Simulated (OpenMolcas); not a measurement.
Multiconfigurational calculation, with input and output: Au⁷⁺

Au⁷⁺. Computed at this level: state-averaged SS-CASPT2, IPEA shift 0.75, imaginary shift 0.1 hartree, closed shells 5s 5p correlated, active space 4 electrons in the shell 5d, basis ANO-RCC-VTZP, DKH2 scalar Hamiltonian, spin-orbit coupling by RASSI with atomic mean-field integrals (OpenMolcas).

Input file:
```
&GATEWAY
Coord
1

Au 0.0 0.0 0.0
Basis=ANO-RCC-VTZP
Group=XYZ
NoMove
AngMom=0.0 0.0 0.0
AMFI
&SEWARD
&RASSCF
FileOrb=start.orb
Symmetry=1
Spin=5
nActEl=4 0 0
Inactive=15 19
Ras2=5 0
CIRoot=5 5 1
SDav=5
CIMx=300
Iter=120 100
PrWF=0.3
OrbListing=Nothing
MaxOrb=0
Atom
>>> COPY $Project.JobIph JOB001
&RASSCF
FileOrb=start.orb
Symmetry=1
Spin=3
nActEl=4 0 0
Inactive=15 19
Ras2=5 0
CIRoot=45 45 1
SDav=45
CIMx=300
Iter=120 100
PrWF=0.3
OrbListing=Nothing
MaxOrb=0
Atom
>>> COPY $Project.JobIph JOB002
&RASSCF
FileOrb=start.orb
Symmetry=1
Spin=1
nActEl=4 0 0
Inactive=15 19
Ras2=5 0
CIRoot=44 44 1
SDav=50
CIMx=300
Iter=120 100
PrWF=0.3
OrbListing=Nothing
MaxOrb=0
Atom
>>> COPY $Project.JobIph JOB003
&RASSI
NrOfJobIphs=3 5 45 44
1 2 3 4 5
1 2 3 4 5 6 7 8 9 10 11 12 13 14 15 16 17 18 19 20 21 22 23 24 25 26 27
28 29 30 31 32 33 34 35 36 37 38 39 40 41 42 43 44 45
1 2 3 4 5 6 7 8 9 10 11 12 13 14 15 16 17 18 19 20 21 22 23 24 25 26 27
28 29 30 31 32 33 34 35 36 37 38 39 40 41 42 43 44
IphNames
JOB001
JOB002
JOB003
EJob
SpinOrbit
DIPRint=1.0
SOCoupling=1000.0
Subsets=2
MEES
Property=10
'ANGMOM' 1 'ANGMOM' 2 'ANGMOM' 3 'MLTPL  1' 1 'MLTPL  1' 2 'MLTPL  1' 3
'AMFI' 1 'AMFI' 2 'AMFI' 3 'MLTPL  2' 6
SOProperty=3
'ANGMOM' 1 'ANGMOM' 2 'ANGMOM' 3
>>> COPY JOB001 $Project.JobIph
&CASPT2
Multistate=5 1 2 3 4 5
Frozen=14 16
IPEA=0.75
Imaginary=0.1
MaxIter=60
WThr=0.0 0.3 0.05
PrWF=0.5
NoMix
>>> COPY JOB002 $Project.JobIph
&CASPT2
Multistate=45 1 2 3 4 5 6 7 8 9 10 11 12 13 14 15 16 17 18 19 20 21 22
23 24 25 26 27 28 29 30 31 32 33 34 35 36 37 38 39 40 41 42 43 44 45
Frozen=14 16
IPEA=0.75
Imaginary=0.1
MaxIter=60
WThr=0.0 0.3 0.05
PrWF=0.5
NoMix
>>> COPY JOB003 $Project.JobIph
&CASPT2
Multistate=44 1 2 3 4 5 6 7 8 9 10 11 12 13 14 15 16 17 18 19 20 21 22
23 24 25 26 27 28 29 30 31 32 33 34 35 36 37 38 39 40 41 42 43 44
Frozen=14 16
IPEA=0.75
Imaginary=0.1
MaxIter=60
WThr=0.0 0.3 0.05
PrWF=0.5
NoMix
```

The file start.orb holds starting orbitals from an earlier step. A driver script formed the levels outside the program, from RASSI's spin-orbit matrix and the CASPT2 energies (for multi-state variants, the effective Hamiltonian), averaged over the components of each term or state. The log and the time are those of the CASPT2 step.

Hardware: 1 thread of Arm Neoverse V1, 24 GiB of memory available, shared host.

Run as:
```bash
OMP_NUM_THREADS=1 MOLCAS_MEM=2252 MOLCAS_PROJECT=a pymolcas a.inp > a.log  # once for each step of the input, in one work folder
```

The program's output (extracts):
```
--- CASPT2 ---
Orbital specifications:
      -----------------------

      Symmetry species                           1   2
                                                ag  au
      Frozen orbitals                           14  16
      Inactive orbitals                          1   3
      Active orbitals                            5   0
      Secondary orbitals                        22  23
      Deleted orbitals                           0   0
      Number of basis functions                 42  42
Type of calculation                        MS-CASPT2
      Fock operator                              state-specific
      IPEA shift                                 0.75
      Real shift                                 0.00
      Imaginary shift                            0.10
      The input orbitals will be transformed to quasi-canonical
Reference energy:      -18981.4240276743
      E2 (Non-variational):      -0.2284485535
      Shift correction:          -0.0000421448
      E2 (Variational):          -0.2284906983
      Total energy:          -18981.6525183726
      Residual norm:              0.0000004707
      Reference weight:           0.97103
      Contributions to the CASPT2 correlation energy
      Active & Virtual Only:         -0.0285302910
      One Inactive Excited:          -0.1177069919
      Two Inactive Excited:          -0.0822112706
Reference energy:      -18981.4240276743
      E2 (Non-variational):      -0.2284481195
      Shift correction:          -0.0000421444
      E2 (Variational):          -0.2284902639
      Total energy:          -18981.6525179382
      Residual norm:              0.0000004706
      Reference weight:           0.97103
      Contributions to the CASPT2 correlation energy
      Active & Virtual Only:         -0.0285302913
      One Inactive Excited:          -0.1177065548
      Two Inactive Excited:          -0.0822112734
::    CASPT2 Root  1     Total energy: -18981.65251837
::    CASPT2 Root  2     Total energy: -18981.65251794
::    CASPT2 Root  3     Total energy: -18981.65250739
::    CASPT2 Root  4     Total energy: -18981.65249763
::    CASPT2 Root  5     Total energy: -18981.65245171
::    MS-CASPT2 Root  1     Total energy: -18981.65253086
::    MS-CASPT2 Root  2     Total energy: -18981.65251863
::    MS-CASPT2 Root  3     Total energy: -18981.65250900
::    MS-CASPT2 Root  4     Total energy: -18981.65248786
::    MS-CASPT2 Root  5     Total energy: -18981.65244669
--- CASPT2 ---
Orbital specifications:
      -----------------------

      Symmetry species                           1   2
                                                ag  au
      Frozen orbitals                           14  16
      Inactive orbitals                          1   3
      Active orbitals                            5   0
      Secondary orbitals                        22  23
      Deleted orbitals                           0   0
      Number of basis functions                 42  42
Type of calculation                        MS-CASPT2
      Fock operator                              state-specific
      IPEA shift                                 0.75
      Real shift                                 0.00
      Imaginary shift                            0.10
      The input orbitals will be transformed to quasi-canonical
Reference energy:      -18981.3233231423
      E2 (Non-variational):      -0.2351690083
      Shift correction:          -0.0000466136
      E2 (Variational):          -0.2352156219
      Total energy:          -18981.5585387642
      Residual norm:              0.0000002434
      Reference weight:           0.96948
      Contributions to the CASPT2 correlation energy
      Active & Virtual Only:         -0.0314791419
      One Inactive Excited:          -0.1256068191
      Two Inactive Excited:          -0.0780830473
Reference energy:      -18981.3233231423
      E2 (Non-variational):      -0.2351610325
      Shift correction:          -0.0000464801
      E2 (Variational):          -0.2352075125
      Total energy:          -18981.5585306548
      Residual norm:              0.0000002349
      Reference weight:           0.96949
      Contributions to the CASPT2 correlation energy
      Active & Virtual Only:         -0.0314597068
      One Inactive Excited:          -0.1256187655
      Two Inactive Excited:          -0.0780825602
::    CASPT2 Root  1     Total energy: -18981.55853876
::    CASPT2 Root  2     Total energy: -18981.55853065
::    CASPT2 Root  3     Total energy: -18981.55851384
::    CASPT2 Root  4     Total energy: -18981.55829945
::    CASPT2 Root  5     Total energy: -18981.55819249
::    CASPT2 Root  6     Total energy: -18981.55847116
::    CASPT2 Root  7     Total energy: -18981.55829129
::    CASPT2 Root  8     Total energy: -18981.55869775
::    CASPT2 Root  9     Total energy: -18981.55869121
::    CASPT2 Root 10     Total energy: -18981.55875400
::    CASPT2 Root 11     Total energy: -18981.55832445
::    CASPT2 Root 12     Total energy: -18981.55053749
::    CASPT2 Root 13     Total energy: -18981.55050677
::    CASPT2 Root 14     Total energy: -18981.55053768
::    CASPT2 Root 15     Total energy: -18981.54708379
::    CASPT2 Root 16     Total energy: -18981.54709734
::    CASPT2 Root 17     Total energy: -18981.54709115
::    CASPT2 Root 18     Total energy: -18981.54683788
::    CASPT2 Root 19     Total energy: -18981.54681499
::    CASPT2 Root 20     Total energy: -18981.54737958
::    CASPT2 Root 21     Total energy: -18981.54716406
::    CASPT2 Root 22     Total energy: -18981.53859746
::    CASPT2 Root 23     Total energy: -18981.53862901
::    CASPT2 Root 24     Total energy: -18981.53880178
::    CASPT2 Root 25     Total energy: -18981.53874781
::    CASPT2 Root 26     Total energy: -18981.53891836
::    CASPT2 Root 27     Total energy: -18981.53888292
::    CASPT2 Root 28     Total energy: -18981.53872860
::    CASPT2 Root 29     Total energy: -18981.53862588
::    CASPT2 Root 30     Total energy: -18981.53885754
--- CASPT2 ---
Orbital specifications:
      -----------------------

      Symmetry species                           1   2
                                                ag  au
      Frozen orbitals                           14  16
      Inactive orbitals                          1   3
      Active orbitals                            5   0
      Secondary orbitals                        22  23
      Deleted orbitals                           0   0
      Number of basis functions                 42  42
Type of calculation                        MS-CASPT2
      Fock operator                              state-specific
      IPEA shift                                 0.75
      Real shift                                 0.00
      Imaginary shift                            0.10
      The input orbitals will be transformed to quasi-canonical
Reference energy:      -18981.2731132438
      E2 (Non-variational):      -0.2399073373
      Shift correction:          -0.0000487901
      E2 (Variational):          -0.2399561274
      Total energy:          -18981.5130693712
      Residual norm:              0.0000002194
      Reference weight:           0.96843
      Contributions to the CASPT2 correlation energy
      Active & Virtual Only:         -0.0328233298
      One Inactive Excited:          -0.1310632757
      Two Inactive Excited:          -0.0760207318
Reference energy:      -18981.2731132438
      E2 (Non-variational):      -0.2405683868
      Shift correction:          -0.0000492371
      E2 (Variational):          -0.2406176239
      Total energy:          -18981.5137308677
      Residual norm:              0.0000002274
      Reference weight:           0.96824
      Contributions to the CASPT2 correlation energy
      Active & Virtual Only:         -0.0331245994
      One Inactive Excited:          -0.1312591324
      Two Inactive Excited:          -0.0761846550
::    CASPT2 Root  1     Total energy: -18981.51306937
::    CASPT2 Root  2     Total energy: -18981.51373087
::    CASPT2 Root  3     Total energy: -18981.51344851
::    CASPT2 Root  4     Total energy: -18981.51326248
::    CASPT2 Root  5     Total energy: -18981.51406895
::    CASPT2 Root  6     Total energy: -18981.51324710
::    CASPT2 Root  7     Total energy: -18981.51332194
::    CASPT2 Root  8     Total energy: -18981.51316623
::    CASPT2 Root  9     Total energy: -18981.51399526
::    CASPT2 Root 10     Total energy: -18981.51446672
::    CASPT2 Root 11     Total energy: -18981.51377268
::    CASPT2 Root 12     Total energy: -18981.51463592
::    CASPT2 Root 13     Total energy: -18981.51344170
::    CASPT2 Root 14     Total energy: -18981.50679944
::    CASPT2 Root 15     Total energy: -18981.50702467
::    CASPT2 Root 16     Total energy: -18981.50758466
::    CASPT2 Root 17     Total energy: -18981.50630203
::    CASPT2 Root 18     Total energy: -18981.50707035
::    CASPT2 Root 19     Total energy: -18981.50679176
::    CASPT2 Root 20     Total energy: -18981.50613749
::    CASPT2 Root 21     Total energy: -18981.50699548
::    CASPT2 Root 22     Total energy: -18981.50717541
::    CASPT2 Root 23     Total energy: -18981.48558990
::    CASPT2 Root 24     Total energy: -18981.47969375
::    CASPT2 Root 25     Total energy: -18981.47984486
::    CASPT2 Root 26     Total energy: -18981.47988427
::    CASPT2 Root 27     Total energy: -18981.48014839
::    CASPT2 Root 28     Total energy: -18981.48008982
::    CASPT2 Root 29     Total energy: -18981.45625030
::    CASPT2 Root 30     Total energy: -18981.45550614
```

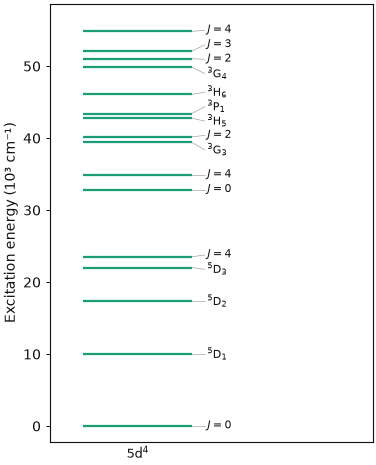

Figure 1. Level diagram of Au⁷⁺. The lowest level is 5d⁴ J = 0 (even, mixed, level 1). The first excited level, 5d⁴ ⁵D₁, lies at 9,960 cm⁻¹. All levels drawn have even parity, so no electric dipole line joins them. The leading LS term holds 59 % of a level on average, 53 % of the ground level. Spin-orbit coupling puts the ground level 28,500 cm⁻¹ below the lowest spin-free term.

| Configuration | Level | E (cm⁻¹) | LS purity (%) |
| --- | --- | --- | --- |
| 5d⁴ | J = 0 (even, mixed) | 0 | 53 |
| 5d⁴ | ⁵D₁ | 9,964 | 79 |
| 5d⁴ | ⁵D₂ | 17,320 | 85 |
| 5d⁴ | ⁵D₃ | 22,030 | 75 |
| 5d⁴ | J = 4 (even, mixed) | 23,520 | 42 |
| 5d⁴ | J = 0 (even, mixed) | 32,840 | 45 |
| 5d⁴ | J = 4 (even, mixed) | 34,880 | 49 |
| 5d⁴ | ³G₃ | 39,420 | 61 |
| 5d⁴ | J = 2 (even, mixed) | 40,200 | 53 |
| 5d⁴ | ³H₅ | 42,770 | 73 |
| 5d⁴ | ³P₁ | 43,430 | 66 |
| 5d⁴ | ³H₆ | 46,080 | 65 |
| 5d⁴ | ³G₄ | 49,880 | 66 |
| 5d⁴ | J = 2 (even, mixed) | 51,040 | 43 |
| 5d⁴ | J = 3 (even, mixed) | 52,100 | 43 |
| 5d⁴ | J = 4 (even, mixed) | 54,850 | 40 |

Results in brief:

```
                                 quantity                                                     value
                                  outcome  converged; degenerate states are split by up to 344 cm⁻¹
                             lowest level                          5d⁴ J = 0 (even, mixed, level 1)
                      first excited level                                       5d⁴ ⁵D₁, 9,964 cm⁻¹
      energy of the lowest spin-free term                                      −18981.65250 hartree
    energy of the lowest spin-orbit level                                      −18981.78225 hartree
                CASPT2 correlation energy                                           −0.2285 hartree
largest spread among components of a term                                                343.8 cm⁻¹
                  lowest reference weight                                                     0.964
                                wall time                                                      24 s
```

Notes:

The components of ¹I, which symmetry makes degenerate, are split by 344 cm⁻¹ in CASPT2, and those of 9 more by over 50 cm⁻¹. This is an artefact; the levels of such states rest on averages and are uncertain by about as much. The run is of multi-state type; this report uses its single-state energies. Caveats: only configurations of the active space are included.
